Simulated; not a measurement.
# SiHCl (triplet): the correlation ladder at distance Cl1–H2 along a hydrogen transfer = 1.672 Å, 6-31G, part 2 of 2

Gaussian basis; 6-31G, core rule «outside noble gas», up to 10 orbitals frozen. Earlier steps stand in the parts before.

### 12 CASSCF and NEVPT2, 4 electrons in 4 orbitals

The input, in.yaml:

```yaml
crystal:
  periodic: [false, false, false]
  atoms:
    - {symbol: Cl, position_ang: [0.000000, 0.000000, -1.594667]}
    - {symbol: H, position_ang: [0.000000, 0.000000, 0.077333]}
    - {symbol: Si, position_ang: [0.000000, 0.000000, 1.517333]}
basis:
  gaussian: {orbitals: 6-31G}
magnetization: {spin_polarized: false, initial_magnetization: 2}
correlation: {method: sc_nevpt2, electrons: outside_noble_gas, active_space: {window: {electrons: 4, orbitals: 4}}}
```

Started as:

```
> dft run in.yaml --threads 1 --pin off --events-out ev --progress --plain --max-ram 3968MiB --backend cpu
```

Log, shortened:

```text
Functional definition: HF
  name "HF"
  cite "Fock, Z. Phys. 61, 126 (1930) doi:10.1007/BF01340294"
  parent pbe
[...]
312 factors; integrals over basis functions are off by at most 2.4e-4 eV
[...]
mean field -20376.33485723 eV, -748.8164944274 hartree, gradient 2.6e-6 eV, S^2 2.000000; 7 other end points of the search recorded, 0 dependent functions left out
reference -20376.33485723 eV, -748.8164944274 hartree; 17, 15 occupied and 11, 13 virtual orbitals, 312 factors
state -20376.77445215 eV, -748.8326492427 hartree
state -20376.77445215 eV, -748.8326492427 hartree; corrected -20378.39841047 eV, -748.8923286102 hartree
state -20376.68331474 eV, -748.8293000047 hartree
state -20376.68331474 eV, -748.8293000047 hartree; corrected -20378.43596062 eV, -748.8937085528 hartree
state -20376.68331474 eV, -748.8293000047 hartree; corrected -20378.43596062 eV, -748.8937085528 hartree
the orbitals are reached from a further start. From the first start the search ends at -20376.77444430 eV, -748.8326489541 hartree
WARN: the results are in doubt because another end's mean lies 0.091 eV lower, and its corrected mean 0.038 eV higher
Total energy: -20378.43596062 eV, -748.8937085528 hartree
In doubt: another end's mean lies 0.091 eV lower, and its corrected mean 0.038 eV higher
```

Wall time 1 s (1 thread of AMD EPYC 7R13, shared host).

From the report: 8 determinants; active occupations 1.96, 1.00, 1.00, 0.04. Mind the lines of doubt at the end of the log.

### 13 CASSCF and MRCISD+Q, 12 electrons in 9 orbitals

Changes to in.yaml since step 12:

```diff
@@ -9,2 +9,2 @@
 magnetization: {spin_polarized: false, initial_magnetization: 2}
-correlation: {method: sc_nevpt2, electrons: outside_noble_gas, active_space: {window: {electrons: 4, orbitals: 4}}}
+correlation: {method: fic_mrcisd_q, electrons: outside_noble_gas, active_space: {window: {electrons: 12, orbitals: 9}, shells: [{species: Cl, l: s, shell: 3}, {species: Cl, l: p, shell: 3}, {species: H, l: s, shell: 1}, {species: Si, l: s, shell: 3}, {species: Si, l: p, shell: 3}]}}
```

The command is unchanged.

Log, shortened:

```text
Functional definition: HF
  name "HF"
  cite "Fock, Z. Phys. 61, 126 (1930) doi:10.1007/BF01340294"
  parent pbe
[...]
536 factors; integrals over basis functions are off by at most 1.0e-7 eV
[...]
mean field -20376.33500930 eV, -748.8165000158 hartree, gradient 2.9e-6 eV, S^2 2.000000; 7 other end points of the search recorded, 0 dependent functions left out
reference -20376.33500930 eV, -748.8165000158 hartree; 17, 15 occupied and 11, 13 virtual orbitals, 536 factors
state -20377.31513232 eV, -748.8525188725 hartree
contracted CI cycle   1: correlation 0.00000000 eV, 0.0000000000 hartree, residual 8.90e0 eV
contracted CI cycle   2: correlation -1.45317462 eV, -0.0534031822 hartree, residual 1.77e0 eV
contracted CI cycle   3: correlation -1.52341494 eV, -0.0559844666 hartree, residual 4.10e-1 eV
contracted CI cycle   4: correlation -1.52723338 eV, -0.0561247913 hartree, residual 9.27e-2 eV
contracted CI cycle   5: correlation -1.52742921 eV, -0.0561319882 hartree, residual 1.92e-2 eV
contracted CI cycle   6: correlation -1.52743655 eV, -0.0561322579 hartree, residual 3.95e-3 eV
contracted CI cycle   7: correlation -1.52743687 eV, -0.0561322698 hartree, residual 7.93e-4 eV
state -20377.31513232 eV, -748.8525188725 hartree; corrected -20378.89437912 eV, -748.9105551221 hartree
Total energy: -20378.89437912 eV, -748.9105551221 hartree
Checks for a lower state left out: starts, orbital_swaps
```

It took 3.6 s on 1 thread of AMD EPYC 7R13, shared host; peak memory 0.35 GiB.

From the report: 1,760 determinants; active occupations 2.00, 2.00, 2.00, 1.98, 1.95, 1.01, 1.00, 0.04, 0.03.

### 14 CASSCF and MRCISD+Q(relaxed), 12 electrons in 9 orbitals

The input, in.yaml:

```yaml
crystal:
  periodic: [false, false, false]
  atoms:
    - {symbol: Cl, position_ang: [0.000000, 0.000000, -1.594667]}
    - {symbol: H, position_ang: [0.000000, 0.000000, 0.077333]}
    - {symbol: Si, position_ang: [0.000000, 0.000000, 1.517333]}
basis:
  gaussian: {orbitals: 6-31G}
magnetization: {spin_polarized: false, initial_magnetization: 2}
correlation: {method: fic_mrcisd_q_relaxed, electrons: outside_noble_gas, active_space: {window: {electrons: 12, orbitals: 9}, shells: [{species: Cl, l: s, shell: 3}, {species: Cl, l: p, shell: 3}, {species: H, l: s, shell: 1}, {species: Si, l: s, shell: 3}, {species: Si, l: p, shell: 3}]}}
```

The command is unchanged.

Log, shortened:

```text
Functional definition: HF
  name "HF"
  cite "Fock, Z. Phys. 61, 126 (1930) doi:10.1007/BF01340294"
  parent pbe
[...]
536 factors; integrals over basis functions are off by at most 1.0e-7 eV
[...]
mean field -20376.33500930 eV, -748.8165000158 hartree, gradient 2.9e-6 eV, S^2 2.000000; 7 other end points of the search recorded, 0 dependent functions left out
reference -20376.33500930 eV, -748.8165000158 hartree; 17, 15 occupied and 11, 13 virtual orbitals, 536 factors
state -20377.31513232 eV, -748.8525188725 hartree
contracted CI cycle   1: correlation 0.00000000 eV, 0.0000000000 hartree, residual 8.90e0 eV
contracted CI cycle   2: correlation -1.45317462 eV, -0.0534031822 hartree, residual 1.86e0 eV
contracted CI cycle   3: correlation -1.53247306 eV, -0.0563173462 hartree, residual 5.67e-1 eV
contracted CI cycle   4: correlation -1.53994483 eV, -0.0565919286 hartree, residual 2.13e-1 eV
contracted CI cycle   5: correlation -1.54103941 eV, -0.0566321536 hartree, residual 8.25e-2 eV
contracted CI cycle   6: correlation -1.54124152 eV, -0.0566395812 hartree, residual 4.31e-2 eV
contracted CI cycle   7: correlation -1.54129268 eV, -0.0566414612 hartree, residual 2.41e-2 eV
contracted CI cycle   8: correlation -1.54131138 eV, -0.0566421483 hartree, residual 1.22e-2 eV
contracted CI cycle   9: correlation -1.54131504 eV, -0.0566422831 hartree, residual 5.46e-3 eV
contracted CI cycle  10: correlation -1.54131585 eV, -0.0566423126 hartree, residual 2.95e-3 eV
contracted CI cycle  11: correlation -1.54131610 eV, -0.0566423218 hartree, residual 1.63e-3 eV
state -20377.31513232 eV, -748.8525188725 hartree; corrected -20378.90990873 eV, -748.9111258244 hartree
Total energy: -20378.90990873 eV, -748.9111258244 hartree
Checks for a lower state left out: starts, orbital_swaps
```

Run time: 4.1 s. Hardware: 1 thread of AMD EPYC 7R13, shared host; peak memory 0.36 GiB.

From the report: 1,760 determinants; active occupations 2.00, 2.00, 2.00, 1.98, 1.95, 1.01, 1.00, 0.04, 0.03.

### 15 CASSCF and NEVPT2, 12 electrons in 9 orbitals

The input, in.yaml:

```yaml
crystal:
  periodic: [false, false, false]
  atoms:
    - {symbol: Cl, position_ang: [0.000000, 0.000000, -1.594667]}
    - {symbol: H, position_ang: [0.000000, 0.000000, 0.077333]}
    - {symbol: Si, position_ang: [0.000000, 0.000000, 1.517333]}
basis:
  gaussian: {orbitals: 6-31G}
magnetization: {spin_polarized: false, initial_magnetization: 2}
correlation: {method: sc_nevpt2, electrons: outside_noble_gas, active_space: {window: {electrons: 12, orbitals: 9}, shells: [{species: Cl, l: s, shell: 3}, {species: Cl, l: p, shell: 3}, {species: H, l: s, shell: 1}, {species: Si, l: s, shell: 3}, {species: Si, l: p, shell: 3}]}}
```

Launched as before.

Log, shortened:

```text
Functional definition: HF
  name "HF"
  cite "Fock, Z. Phys. 61, 126 (1930) doi:10.1007/BF01340294"
  parent pbe
[...]
536 factors; integrals over basis functions are off by at most 1.0e-7 eV
[...]
mean field -20376.33500930 eV, -748.8165000158 hartree, gradient 2.9e-6 eV, S^2 2.000000; 7 other end points of the search recorded, 0 dependent functions left out
reference -20376.33500930 eV, -748.8165000158 hartree; 17, 15 occupied and 11, 13 virtual orbitals, 536 factors
state -20377.31513232 eV, -748.8525188725 hartree
state -20377.31513232 eV, -748.8525188725 hartree; corrected -20378.50553724 eV, -748.8962654464 hartree
Total energy: -20378.50553724 eV, -748.8962654464 hartree
Checks for a lower state left out: starts, orbital_swaps
```

It took 2.4 s on 1 thread of AMD EPYC 7R13, shared host.

From the report: 1,760 determinants; active occupations 2.00, 2.00, 2.00, 1.98, 1.95, 1.01, 1.00, 0.04, 0.03.

### 16 Natural occupations

Natural occupations of the CASSCF valence state about the gap (report; correlated orbitals 3 to 9): 1.995, 1.979, 1.947, 1.006, 1.001, 0.044, 0.030. The count of effectively unpaired electrons, Σ n²(2 − n)², is 2.02; a single determinant of this spin has 2.

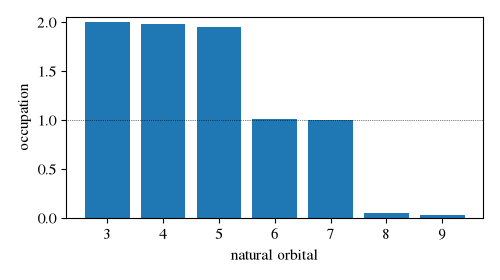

Natural occupations of the CASSCF valence state.

### 17 Misses and costs

The yardstick is UCCSDTQ, where the cluster series has nearly closed. Rows without a time come out of other runs: HF, MP2 and CCSD of CCSD(T), CCSDT of CCSDT(Q), CASSCF and MRCISD of the multireference runs. The times of RCCSD(T), UCCSD(T) include forces.

Differences are taken before rounding.

```tsv
method	energy from the lowest RHF (kJ/mol)	from UCCSDTQ (kJ/mol)	time
RHF	0.0	+249.5	
UHF	-12.9	+236.6	
RMP2	-190.8	+58.7	
UMP2	-188.8	+60.7	
CISD	-232.8	+16.8	1.6 s
RCCSD	-244.4	+5.2	
UCCSD	-244.6	+4.9	
RCCSD(T)	-248.0	+1.5	1.7 s
UCCSD(T)	-248.1	+1.4	2.2 s
BCCD(T)	-248.0	+1.5	1.6 s
RCCSDT	-249.2	+0.3	
UCCSDT	-249.3	+0.2	
RCCSDT(Q)	-249.5	0.0	5.5 s
UCCSDT(Q)	-249.5	0.0	7.5 s
RCCSDTQ	-249.5	0.0	26 s (GPU)
UCCSDTQ	-249.5	0	27 s (GPU)
CASSCF pair	-42.4	+207.1	
MRCISD pair	-234.4	+15.1	
MRCISD+Q pair	-245.8	+3.7	2 s
CASSCF valence	-94.6	+154.9	
NEVPT2 valence	-209.4	+40.1	2.4 s
MRCISD valence	-242.0	+7.6	
MRCISD+Q valence	-247.0	+2.6	3.6 s
MRCISD+Q(relaxed) valence	-248.5	+1.1	4.1 s
```

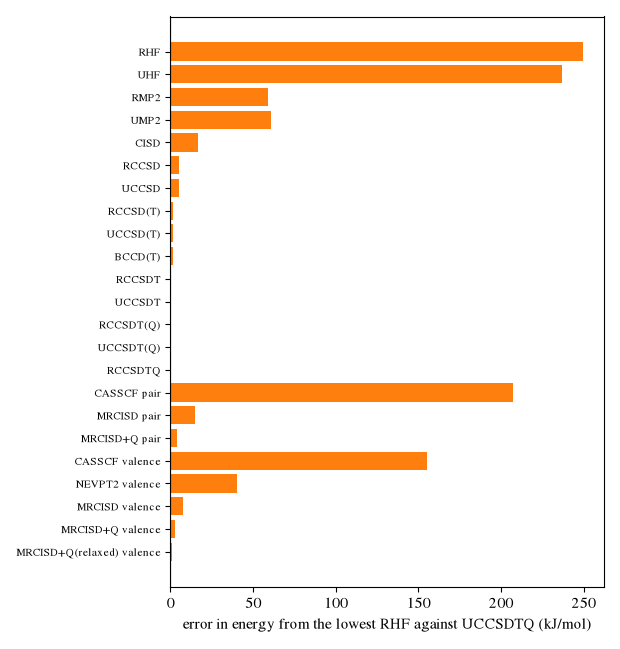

Error of each method against UCCSDTQ.

Some runs used a GPU and others CPU threads alone; cost is compared among the CPU runs only.

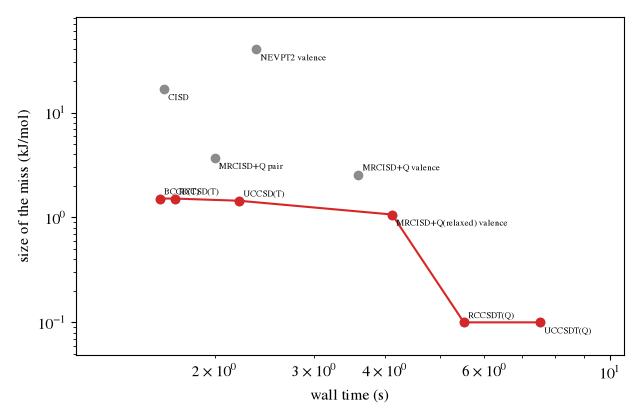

Accuracy for the time spent; red marks the levels that beat every quicker one drawn. Misses under 0.1 kJ/mol are drawn at that value. Times are from a shared host.

Not comparable, so not listed: CASSCF and NEVPT2, 4 electrons in 4 orbitals (they don't share determinant, frozen orbitals or solution with the rows shown, or repeat one).

### 18 Outcome

What follows sums up all 2 parts.

```
                         quantity                                                                                                                                   value
     UCCSDTQ below the RHF energy                                                                                                                              -2.5861 eV
                RMP2 from UCCSDTQ                                                                                                                            +58.7 kJ/mol
                UMP2 from UCCSDTQ                                                                                                                            +60.7 kJ/mol
               RCCSD from UCCSDTQ                                                                                                                             +5.2 kJ/mol
            RCCSD(T) from UCCSDTQ                                                                                                                             +1.5 kJ/mol
            UCCSD(T) from UCCSDTQ                                                                                                                             +1.4 kJ/mol
           RCCSDT(Q) from UCCSDTQ                                                                                                                              0.0 kJ/mol
           UCCSDT(Q) from UCCSDTQ                                                                                                                              0.0 kJ/mol
       MRCISD+Q pair from UCCSDTQ                                                                                                                             +3.7 kJ/mol
      NEVPT2 valence from UCCSDTQ                                                                                                                            +40.1 kJ/mol
    MRCISD+Q valence from UCCSDTQ                                                                                                                             +2.6 kJ/mol
levels within 1 kcal/mol (43 meV)  RCCSD(T), UCCSD(T), BCCD(T), RCCSDT, UCCSDT, RCCSDT(Q), UCCSDT(Q), RCCSDTQ, MRCISD+Q pair, MRCISD+Q valence, MRCISD+Q(relaxed) valence
                    T1 diagnostic                                                                                                                                   0.026
   effectively unpaired electrons                                                                                                                                    2.02
```

In words: RCCSD(T) lands +1.5 kJ/mol from the yardstick (0.6 % of the correlation energy). One determinant dominates. Of the multireference levels listed MRCISD+Q(relaxed) valence comes nearest in total energy (+1.1 kJ/mol), which doesn't show that its space is the better one. These misses are within one basis, not against nature; the frozen cores of restricted and unrestricted runs differ, which can shift their rows.

For cost: UCCSDT(Q) gets within 0.0 kJ/mol in 7.5 s; the quickest level in the cost chart, BCCD(T), takes 1.6 s and misses by 1.5 kJ/mol.
